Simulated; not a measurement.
# O interstitial in ZnS: how the atoms around it move

An O interstitial in ZnS, a crystal with space group F4̄3m: charge state −1, in a supercell of 55 atoms whose total spin moment was set to 1 μB. The atoms were relaxed with r²SCAN.

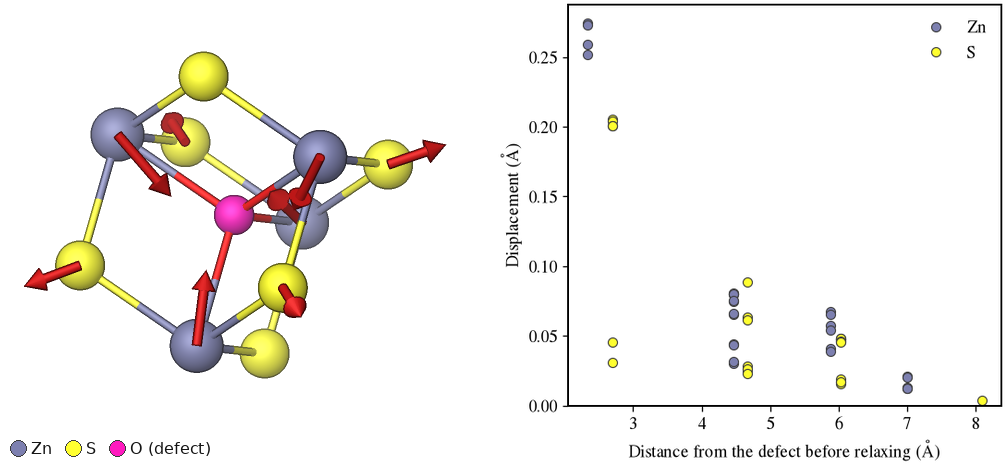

Left: the surroundings of the defect before relaxing, with arrows 5 times as long as the displacements. Right: how far each other atom moves.

The nearest neighbours of the O atom are four Zn. Their distance from it shrinks from 2.33 to 2.09 Å on average. The largest displacement of another atom is 0.27 Å; beyond 5.7 Å, half the shortest distance between a defect and its periodic image, no atom moves by more than 0.07 Å.

Measured cost: 9.5 min on 4 threads of Arm Neoverse V2, shared host (relaxation of atoms, r2SCAN, spin-polarised, Zn27S27O, 55 atoms, charge -1, k-mesh 1×1×1, cutoff 500 eV).
